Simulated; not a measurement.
# Which axis? Three views of LiB

LiB (space group Imma, No. 74), with a = 3.070 Å, b = 6.102 Å and c = 5.631 Å. Cell and atoms were relaxed with PBEsol.

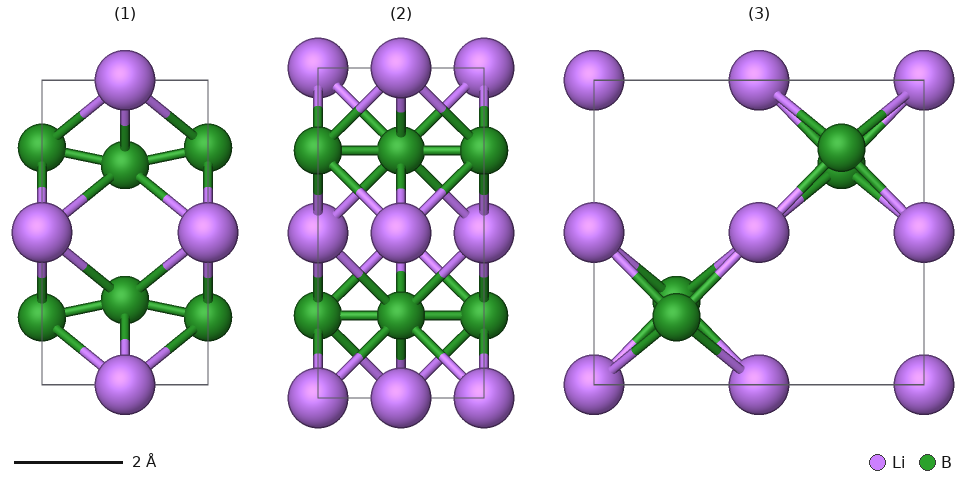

**Panel (1) looks down which axis?** Down b: its outline is spanned by a and c (3.07 by 5.63 Å), which the scale bar confirms.

**Panel (2) looks down which axis?** Down c: its outline is spanned by a and b (3.07 by 6.10 Å), which the scale bar confirms.

**Panel (3) looks down which axis?** Down a: its outline is spanned by b and c (6.10 by 5.63 Å), which the scale bar confirms.

Atoms that lie behind one another merge in such a view: the 18 balls drawn show at 13 places down a, 10 places down b and 15 places down c.

The structure is taken as given: this run doesn't tell whether it is the form that the compound takes at room conditions.

Cost of the run (cell relaxation, PBEsol, LiB, 4 atoms, k-mesh 16×16×16, cutoff 420 eV): 23 s of wall time on 4 threads of Arm Neoverse V1, shared host.
